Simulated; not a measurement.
# Na interstitial in BaO: how the atoms around it move

A Na interstitial in BaO, a crystal with space group Fm3̄m: charge state +1, in a supercell of 55 atoms. The atoms were relaxed with r²SCAN.

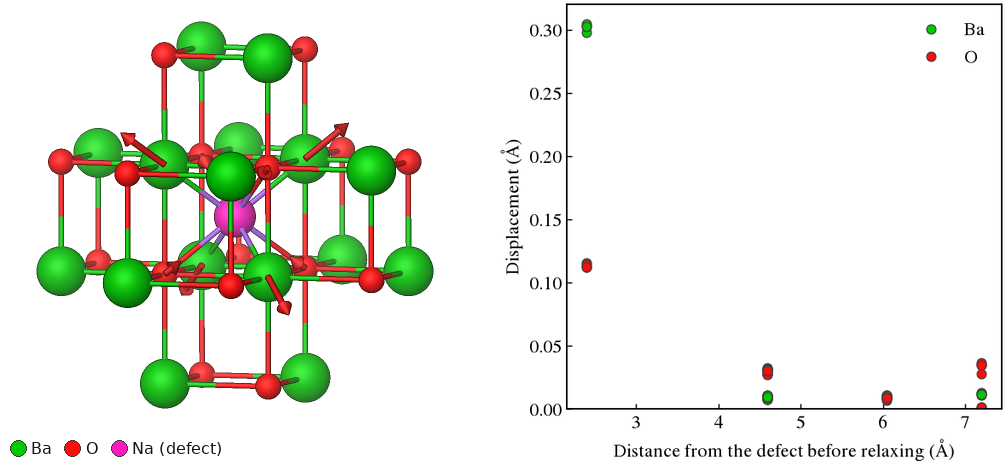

Left: the surroundings of the defect before relaxing, with arrows 5 times as long as the displacements. Right: how far each other atom moves.

The nearest neighbours of the Na atom are four O and four Ba. Some of them move toward it and others away: O from 2.40 Å to 2.28–2.29 Å; Ba from 2.40 Å to 2.70 Å. The largest displacement of another atom is 0.30 Å; beyond 5.9 Å, half the shortest distance between a defect and its periodic image, no atom moves by more than 0.04 Å.

The run (relaxation of atoms, r2SCAN, Ba27NaO27, 55 atoms, charge +1, k-mesh 1×1×1, cutoff 500 eV) took 2.1 min on 4 threads of Arm Neoverse V2, shared host.
